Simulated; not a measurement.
# PtWS3: from a guess to a relaxed structure, part 2 of 2

The task: take a trial cell of PtWS3 to zero force and stress.

DFT PBE, scalar-relativistic, plane waves, PAW. The steps go on from the part before.

## (5) Spin check on a coarse mesh

File input.yaml:

```yaml
crystal:
  lattice:
    - [4.6496108685, 0.0, 0.0]
    - [0.0, 4.6496108685, 0.0]
    - [0.0, 0.0, 4.6496108685]
  atoms:
    - { symbol: Pt, position: [0.0, 0.0, 0.0], spin: 1.0 }
    - { symbol: W, position: [0.5, 0.5, 0.5] }
    - { symbol: S, position: [0.0, 0.5, 0.5] }
    - { symbol: S, position: [0.5, 0.0, 0.5] }
    - { symbol: S, position: [0.5, 0.5, 0.0] }
basis:
  ecutwfc: 420
kpoints:
  mp_grid: { grid: [4, 4, 4] }
hamiltonian:
  xc: pbe
scf:
  occupations: { method: gaussian, width: 0.1 }
  lower_state_search: "off"
output:
  forces: true
  stress: true
  eigenvalues: true
  populations: true
magnetization:
  spin_polarized: true
```

Launch:

```bash
$ dft run input.yaml --threads 1 --pin off --max-ram 2048MiB --backend cpu --events-out ev --progress --plain --runs-dir out
```

Log, shortened:

```text
[...]
SCF converged after 18 iterations
Magnetization: 0.2942 μB (25.1471 up, 24.8529 down)
Absolute magnetization: 0.3525 μB (∫|ρ↑−ρ↓|, with the PAW one-centre terms)
Spin contamination: 0.0030 ħ² per cell (⟨S²⟩ above its minimum at these occupations)
[...]
        0.000000      -0.318345       0.000000
        0.000000       0.000000      -0.318345
  P = ⅓ Tr σ = -0.3183 GPa (-3.183 kbar)
--- Band table (eV; the first three rows and the last of 20) ---
[...]
--- Löwdin populations: 5 sites ---
  site symbol       q [e]    m [muB]
     0     Pt     17.8862     0.2113
     1      W     13.4515    -0.0334
     2      S      6.1384     0.0392
     3      S      6.1384     0.0392
     4      S      6.1384     0.0392
  spilling = 0.004942 (of n_electrons = 50.000000)
```

It took 6.1 s on 1 thread of Arm Neoverse V2, shared host; peak memory 0.37 GiB.

By site:

| atom | moment in the atom's sphere (μB) | Löwdin electrons |
| --- | --- | --- |
| Pt1 | 0.21 | 17.89 |
| W2 | -0.02 | 13.45 |
| S3 | 0.03 | 6.14 |
| S4 | 0.03 | 6.14 |
| S5 | 0.03 | 6.14 |

The Löwdin counts miss 0.25 of the 50 electrons, which the atomic orbitals do not span, so they are no charges.

The same cell is solved with trial moments on Pt. The largest site moment that stays is 0.21 μB and the cell's total 0.29 μB. The workflow keeps spin only above 0.25 μB on a site, so the next run goes without spin.

## (6) Full relaxation

The end of the coarse run is made exact in the group found at a tolerance of 0.06 Å and reduced to its primitive cell.

File input.yaml:

```yaml
crystal:
  lattice:
    - [4.6496108685, 0.0, 0.0]
    - [0.0, 4.6496108685, 0.0]
    - [0.0, 0.0, 4.6496108685]
  atoms:
    - { symbol: Pt, position: [0.0, 0.0, 0.0] }
    - { symbol: W, position: [0.5, 0.5, 0.5] }
    - { symbol: S, position: [0.0, 0.5, 0.5] }
    - { symbol: S, position: [0.5, 0.0, 0.5] }
    - { symbol: S, position: [0.5, 0.5, 0.0] }
basis:
  ecutwfc: 420
kpoints:
  mp_grid: { grid: [8, 8, 8] }
hamiltonian:
  xc: pbe
scf:
  occupations: { method: gaussian, width: 0.1 }
output:
  forces: true
  stress: true
  eigenvalues: true
  write_density: true
  write_potential: true
  elf: true
  volumetric_format: npy
relax:
  adjacent_minimum: "off"
  f_tol: 0.01
  max_steps: 80
  cell: { stress_tol: 0.05 }
```

Launch:

```bash
$ dft run input.yaml --threads 1 --pin off --max-ram 2048MiB --backend cpu --events-out ev --progress --plain --runs-dir out
```

Log, shortened:

```text
Warning: RAYON_NUM_THREADS=1 ignored (pool sized by the plan → 1); use --threads N
[...]
Pseudopotentials: kind: paw
Pseudopotential: Pt, paw, valence charge 18, recommended cutoff 420 eV (normal), Pt.paw
Pseudopotential: W, paw, valence charge 14, recommended cutoff 420 eV (normal), W.paw
Pseudopotential: S, paw, valence charge 6, recommended cutoff 420 eV (normal), S.paw
Functional definition: PBE
[...]
Crystal: 5 atoms, lattice volume = 100.519 Å³
[...]
  cell:  # Å, volume = 100.2364 Å³
    - [4.64524427003932, -3.209883240645393e-35, 0.0]
    - [2.407412430484045e-35, 4.64524427003932, 0.0]
    - [0.0, 0.0, 4.64524427003932]
  atoms:
    - { symbol: Pt, position: [1.3483500838443406e-37, -1.0921635679139158e-37, -1.7528551089976428e-38] }
    - { symbol: W, position: [0.5, 0.5, 0.5] }
    - { symbol: S, position: [-1.0786800670754728e-37, 0.5, 0.5] }
    - { symbol: S, position: [0.5, 1.8876901173821276e-38, 0.5] }
    - { symbol: S, position: [0.5, 0.5, 1.6180201006132087e-38] }
```

Run time: 16 s. Hardware: 1 thread of Arm Neoverse V2, shared host; peak memory 0.41 GiB.

Relaxation path:

```csv
step,energy from step 1 (eV/cell),largest force component (eV/Å),pressure (GPa),volume (Å³)
1,0.0000,0.0000,-0.27,100.52
2,-0.0003,0.0000,0.03,100.24
3,-0.0002,0.0000,0.03,100.24
```

Step 1 is the start. Step 3 repeats the geometry before it on a plane-wave basis chosen anew for that cell, so its energy need not be comparable with the rows above.

|  | before | after | change |
| --- | --- | --- | --- |
| a (Å) | 4.650 | 4.645 | -0.1 % |
| b (Å) | 4.650 | 4.645 | -0.1 % |
| c (Å) | 4.650 | 4.645 | -0.1 % |
| volume (Å³/atom) | 20.10 | 20.05 | -0.3 % |
| shortest distance (Å) | 2.325 | 2.323 | -0.1 % |
| space group (0.01 Å) | Pm-3m | Pm-3m | same |

Forces and stress were held to the start's 48 operations: a distortion of lower symmetry was not tested.

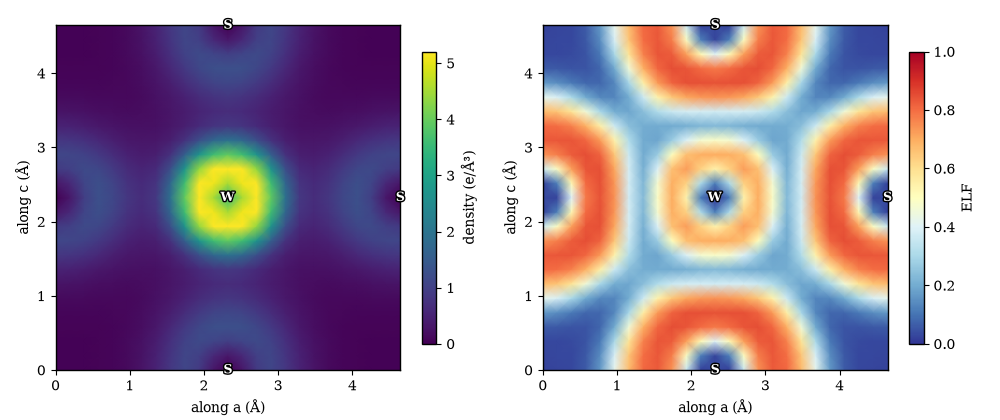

Density (left) and ELF (right) in a lattice plane of the grid's cell (edges 4.65 and 4.65 Å, at 0.500 of the third edge), which holds W and S. Only atoms in the plane are labelled. Both are smooth fields of the valence electrons: close to the nuclei they are not physical.

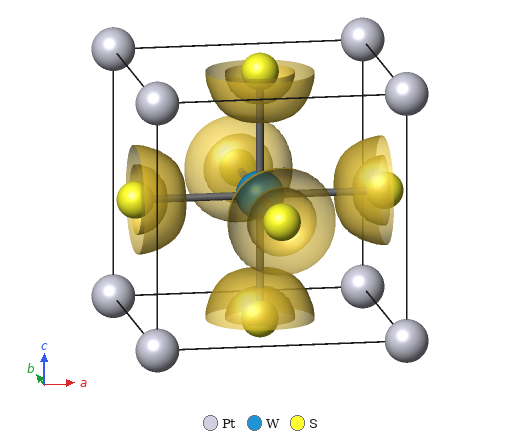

Surface of ELF = 0.79, drawn in one cell.

Outside the cores ELF peaks at 0.85 in the shell around S, 0.8 Å from S.

## (7) Results

What follows sums up all 2 parts. Changes of volume or cell count from the first structure of part 1.

| quantity | value |
| --- | --- |
| symmetry at the end (tolerance 0.05 Å) | space group Pm-3m (No. 221) |
| conventional cell | a = 4.645 Å, b = 4.645 Å, c = 4.645 Å, α = 90.00°, β = 90.00°, γ = 90.00° |
| volume | 20.05 Å³/atom |
| energy over the elements | +0.64 eV/atom |
| gap on the mesh | none (metal) |

What this shows: The space group Pm-3m (No. 221) is kept, and the volume per atom grows by 14.2 % from the first guess. The formation energy is positive, so the separate elements lie lower. No finished test with a distortion of lower symmetry is shown, so the end may be a saddle point. Spin-orbit coupling is left out for Pt, W. Other magnetic orders were not searched.
